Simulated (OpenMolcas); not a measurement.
## Fe⁴⁺: multiconfigurational calculation

System: Fe⁴⁺, among 6 point charges of −1 e at 1.8 Å, tetragonal octahedron (D4h), axial distortion 1.27, whose field is part of the energies.
Method: state-averaged SS-CASPT2, IPEA shift 0.25, imaginary shift 0.1 hartree, closed shells 3s 3p correlated, active space 4 electrons in the shell 3d, basis ANO-RCC-VTZP, DKH2 scalar Hamiltonian, spin-orbit coupling by RASSI with atomic mean-field integrals (OpenMolcas).

## The input
```
&GATEWAY
Coord
1

Fe 0.0 0.0 0.0
Basis=ANO-RCC-VTZP
Group=XYZ
NoMove
AngMom=0.0 0.0 0.0
AMFI
XField
3 Angstrom 0
1.800000 0.000000 0.000000 -1.000000
0.000000 1.800000 0.000000 -1.000000
0.000000 0.000000 2.286000 -1.000000
&SEWARD
&RASSCF
FileOrb=start.orb
Symmetry=1
Spin=5
nActEl=4 0 0
Inactive=3 6
Ras2=5 0
CIRoot=5 5 1
SDav=5
CIMx=300
Iter=120 100
PrWF=0.3
OrbListing=Nothing
MaxOrb=0
>>> COPY $Project.JobIph JOB001
&RASSCF
FileOrb=start.orb
Symmetry=1
Spin=3
nActEl=4 0 0
Inactive=3 6
Ras2=5 0
CIRoot=45 45 1
SDav=45
CIMx=300
Iter=120 100
PrWF=0.3
OrbListing=Nothing
MaxOrb=0
>>> COPY $Project.JobIph JOB002
&RASSCF
FileOrb=start.orb
Symmetry=1
Spin=1
nActEl=4 0 0
Inactive=3 6
Ras2=5 0
CIRoot=50 50 1
SDav=50
CIMx=300
Iter=120 100
PrWF=0.3
OrbListing=Nothing
MaxOrb=0
>>> COPY $Project.JobIph JOB003
&RASSI
NrOfJobIphs=3 5 45 50
1 2 3 4 5
1 2 3 4 5 6 7 8 9 10 11 12 13 14 15 16 17 18 19 20 21 22 23 24 25 26 27
28 29 30 31 32 33 34 35 36 37 38 39 40 41 42 43 44 45
1 2 3 4 5 6 7 8 9 10 11 12 13 14 15 16 17 18 19 20 21 22 23 24 25 26 27
28 29 30 31 32 33 34 35 36 37 38 39 40 41 42 43 44 45 46 47 48 49 50
IphNames
JOB001
JOB002
JOB003
EJob
SpinOrbit
DIPRint=1.0
SOCoupling=1000.0
Subsets=2
Property=9
'ANGMOM' 1 'ANGMOM' 2 'ANGMOM' 3 'MLTPL  1' 1 'MLTPL  1' 2 'MLTPL  1' 3
'AMFI' 1 'AMFI' 2 'AMFI' 3
SOProperty=3
'ANGMOM' 1 'ANGMOM' 2 'ANGMOM' 3
>>> COPY JOB001 $Project.JobIph
&CASPT2
Multistate=5 1 2 3 4 5
NoMult
Frozen=2 3
IPEA=0.25
Imaginary=0.1
MaxIter=60
WThr=0.0 0.3 0.05
PrWF=0.5
NoMix
>>> COPY JOB002 $Project.JobIph
&CASPT2
Multistate=45 1 2 3 4 5 6 7 8 9 10 11 12 13 14 15 16 17 18 19 20 21 22
23 24 25 26 27 28 29 30 31 32 33 34 35 36 37 38 39 40 41 42 43 44 45
NoMult
Frozen=2 3
IPEA=0.25
Imaginary=0.1
MaxIter=60
WThr=0.0 0.3 0.05
PrWF=0.5
NoMix
>>> COPY JOB003 $Project.JobIph
&CASPT2
Multistate=50 1 2 3 4 5 6 7 8 9 10 11 12 13 14 15 16 17 18 19 20 21 22
23 24 25 26 27 28 29 30 31 32 33 34 35 36 37 38 39 40 41 42 43 44 45 46
47 48 49 50
NoMult
Frozen=2 3
IPEA=0.25
Imaginary=0.1
MaxIter=60
WThr=0.0 0.3 0.05
PrWF=0.5
NoMix
```

The file start.orb holds starting orbitals from an earlier step. A driver script formed the levels outside the program, from RASSI's spin-orbit matrix and the CASPT2 energies (for multi-state variants, the effective Hamiltonian), averaged over the components of each term or state. The log and the time are those of the CASPT2 step.

Hardware: 1 thread of Arm Neoverse V2, 24 GiB of memory available, shared host.

Run as:
```bash
OMP_NUM_THREADS=1 MOLCAS_MEM=1689 MOLCAS_PROJECT=a pymolcas a.inp > a.log  # once for each step of the input, in one work folder
```

## Output (extracts)
```
--- CASPT2 ---
Orbital specifications:
      -----------------------

      Symmetry species                           1   2
                                                ag  au
      Frozen orbitals                            2   3
      Inactive orbitals                          1   3
      Active orbitals                            5   0
      Secondary orbitals                        22  23
      Deleted orbitals                           0   0
      Number of basis functions                 30  29
Type of calculation                        SS-CASPT2
      Fock operator                              state-specific
      IPEA shift                                 0.25
      Real shift                                 0.00
      Imaginary shift                            0.10
      The input orbitals will be transformed to quasi-canonical
Reference energy:       -1274.0676086798
      E2 (Non-variational):      -0.3321625318
      Shift correction:          -0.0000498601
      E2 (Variational):          -0.3322123919
      Total energy:           -1274.3998210718
      Residual norm:              0.0000008146
      Reference weight:           0.96408
      Contributions to the CASPT2 correlation energy
      Active & Virtual Only:         -0.0409088725
      One Inactive Excited:          -0.1697071617
      Two Inactive Excited:          -0.1215464976
Reference energy:       -1274.0595426670
      E2 (Non-variational):      -0.3318902968
      Shift correction:          -0.0000495196
      E2 (Variational):          -0.3319398164
      Total energy:           -1274.3914824835
      Residual norm:              0.0000008203
      Reference weight:           0.96418
      Contributions to the CASPT2 correlation energy
      Active & Virtual Only:         -0.0407179766
      One Inactive Excited:          -0.1697013184
      Two Inactive Excited:          -0.1214710018
::    CASPT2 Root  1     Total energy:  -1274.39982107
::    CASPT2 Root  2     Total energy:  -1274.39148248
::    CASPT2 Root  3     Total energy:  -1274.38385095
::    CASPT2 Root  4     Total energy:  -1274.38248699
::    CASPT2 Root  5     Total energy:  -1274.38248699
--- CASPT2 ---
Orbital specifications:
      -----------------------

      Symmetry species                           1   2
                                                ag  au
      Frozen orbitals                            2   3
      Inactive orbitals                          1   3
      Active orbitals                            5   0
      Secondary orbitals                        22  23
      Deleted orbitals                           0   0
      Number of basis functions                 30  29
Type of calculation                        SS-CASPT2
      Fock operator                              state-specific
      IPEA shift                                 0.25
      Real shift                                 0.00
      Imaginary shift                            0.10
      The input orbitals will be transformed to quasi-canonical
Reference energy:       -1273.9416700507
      E2 (Non-variational):      -0.3391868980
      Shift correction:          -0.0000526782
      E2 (Variational):          -0.3392395762
      Total energy:           -1274.2809096269
      Residual norm:              0.0000003596
      Reference weight:           0.96308
      Contributions to the CASPT2 correlation energy
      Active & Virtual Only:         -0.0442788595
      One Inactive Excited:          -0.1781886341
      Two Inactive Excited:          -0.1167194043
Reference energy:       -1273.9416700507
      E2 (Non-variational):      -0.3391868988
      Shift correction:          -0.0000526782
      E2 (Variational):          -0.3392395771
      Total energy:           -1274.2809096278
      Residual norm:              0.0000003596
      Reference weight:           0.96308
      Contributions to the CASPT2 correlation energy
      Active & Virtual Only:         -0.0442788638
      One Inactive Excited:          -0.1781886307
      Two Inactive Excited:          -0.1167194043
::    CASPT2 Root  1     Total energy:  -1274.28090963
::    CASPT2 Root  2     Total energy:  -1274.28090963
::    CASPT2 Root  3     Total energy:  -1274.28109187
::    CASPT2 Root  4     Total energy:  -1274.27995373
::    CASPT2 Root  5     Total energy:  -1274.27742477
::    CASPT2 Root  6     Total energy:  -1274.27465335
::    CASPT2 Root  7     Total energy:  -1274.27465336
::    CASPT2 Root  8     Total energy:  -1274.27439113
::    CASPT2 Root  9     Total energy:  -1274.27412480
::    CASPT2 Root 10     Total energy:  -1274.27083271
::    CASPT2 Root 11     Total energy:  -1274.27083270
::    CASPT2 Root 12     Total energy:  -1274.27209677
::    CASPT2 Root 13     Total energy:  -1274.27209677
::    CASPT2 Root 14     Total energy:  -1274.27380576
::    CASPT2 Root 15     Total energy:  -1274.26873009
::    CASPT2 Root 16     Total energy:  -1274.26769724
::    CASPT2 Root 17     Total energy:  -1274.26655485
::    CASPT2 Root 18     Total energy:  -1274.26655486
::    CASPT2 Root 19     Total energy:  -1274.26046203
::    CASPT2 Root 20     Total energy:  -1274.25852555
::    CASPT2 Root 21     Total energy:  -1274.25852555
::    CASPT2 Root 22     Total energy:  -1274.25517411
::    CASPT2 Root 23     Total energy:  -1274.25327543
::    CASPT2 Root 24     Total energy:  -1274.25327543
::    CASPT2 Root 25     Total energy:  -1274.25237080
::    CASPT2 Root 26     Total energy:  -1274.24895970
::    CASPT2 Root 27     Total energy:  -1274.25113643
::    CASPT2 Root 28     Total energy:  -1274.24585519
::    CASPT2 Root 29     Total energy:  -1274.24519362
::    CASPT2 Root 30     Total energy:  -1274.24519361
--- CASPT2 ---
Orbital specifications:
      -----------------------

      Symmetry species                           1   2
                                                ag  au
      Frozen orbitals                            2   3
      Inactive orbitals                          1   3
      Active orbitals                            5   0
      Secondary orbitals                        22  23
      Deleted orbitals                           0   0
      Number of basis functions                 30  29
Type of calculation                        SS-CASPT2
      Fock operator                              state-specific
      IPEA shift                                 0.25
      Real shift                                 0.00
      Imaginary shift                            0.10
      The input orbitals will be transformed to quasi-canonical
Reference energy:       -1273.8837940282
      E2 (Non-variational):      -0.3422896705
      Shift correction:          -0.0000528606
      E2 (Variational):          -0.3423425311
      Total energy:           -1274.2261365594
      Residual norm:              0.0000002377
      Reference weight:           0.96278
      Contributions to the CASPT2 correlation energy
      Active & Virtual Only:         -0.0447251469
      One Inactive Excited:          -0.1848280502
      Two Inactive Excited:          -0.1127364734
Reference energy:       -1273.8834611947
      E2 (Non-variational):      -0.3424605161
      Shift correction:          -0.0000527222
      E2 (Variational):          -0.3425132383
      Total energy:           -1274.2259744330
      Residual norm:              0.0000002221
      Reference weight:           0.96278
      Contributions to the CASPT2 correlation energy
      Active & Virtual Only:         -0.0447786041
      One Inactive Excited:          -0.1845081514
      Two Inactive Excited:          -0.1131737606
::    CASPT2 Root  1     Total energy:  -1274.22613656
::    CASPT2 Root  2     Total energy:  -1274.22597443
::    CASPT2 Root  3     Total energy:  -1274.22597444
::    CASPT2 Root  4     Total energy:  -1274.22589393
::    CASPT2 Root  5     Total energy:  -1274.21922720
::    CASPT2 Root  6     Total energy:  -1274.22045149
::    CASPT2 Root  7     Total energy:  -1274.22045149
::    CASPT2 Root  8     Total energy:  -1274.22209903
::    CASPT2 Root  9     Total energy:  -1274.22038121
::    CASPT2 Root 10     Total energy:  -1274.21906017
::    CASPT2 Root 11     Total energy:  -1274.21775023
::    CASPT2 Root 12     Total energy:  -1274.21775026
::    CASPT2 Root 13     Total energy:  -1274.21323665
::    CASPT2 Root 14     Total energy:  -1274.21668314
::    CASPT2 Root 15     Total energy:  -1274.21668314
::    CASPT2 Root 16     Total energy:  -1274.21700251
::    CASPT2 Root 17     Total energy:  -1274.21617330
::    CASPT2 Root 18     Total energy:  -1274.20746925
::    CASPT2 Root 19     Total energy:  -1274.21243626
::    CASPT2 Root 20     Total energy:  -1274.20770437
::    CASPT2 Root 21     Total energy:  -1274.20770437
::    CASPT2 Root 22     Total energy:  -1274.20695468
::    CASPT2 Root 23     Total energy:  -1274.20120474
::    CASPT2 Root 24     Total energy:  -1274.18240642
::    CASPT2 Root 25     Total energy:  -1274.17803914
::    CASPT2 Root 26     Total energy:  -1274.17339850
::    CASPT2 Root 27     Total energy:  -1274.17339851
::    CASPT2 Root 28     Total energy:  -1274.17046808
::    CASPT2 Root 29     Total energy:  -1274.15244177
::    CASPT2 Root 30     Total energy:  -1274.14909930
```

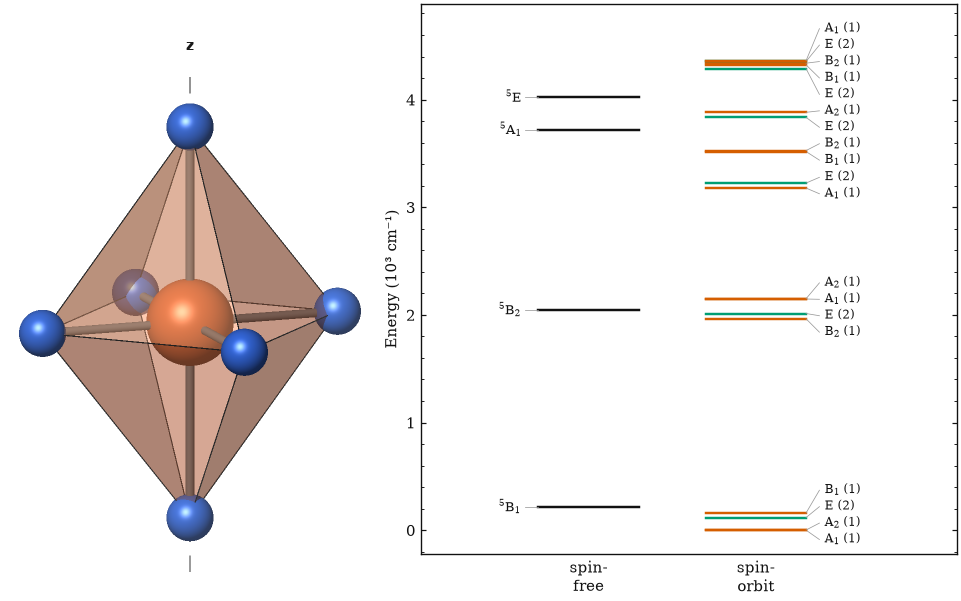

**Figure 1.** Fe⁴⁺ (3d⁴) among 6 point charges of −1 e at 1.8 Å, arranged as: tetragonal octahedron (D4h), axial distortion 1.27, with its levels. Labels give the representation in O, Td, D4 or D3 as the site allows (double group for half-integer spin) where it could be assigned and, in brackets, the degeneracy; spin-free states, where drawn, share the zero of the spin-orbit levels. The ground level is A₁, non-degenerate, 100 % from states of spin multiplicity 5. The next level lies only 1.0 cm⁻¹ higher, so the two form a quasi-doublet; the first real gap is 117 cm⁻¹. The lowest spin-free state is ⁵B₁, from the free-ion D term; of the same spin there follow at 1,830 cm⁻¹ (⁵B₂), 3,510 cm⁻¹ (⁵A₁) and 3,800 cm⁻¹ (⁵E) above it.

## Summary

- outcome: converged
- energy of the lowest spin-free term: −1274.39982 hartree
- energy of the lowest spin-orbit level: −1274.40081 hartree
- CASPT2 correlation energy: −0.3322 hartree
- largest spread among components of a term: 0.0 cm⁻¹
- lowest reference weight: 0.951
- wall time: 10 s

## Remarks

To bear in mind: point charges lack covalency, field too small at true ligand charges; small active space favours high spin, ground spin may be wrong.
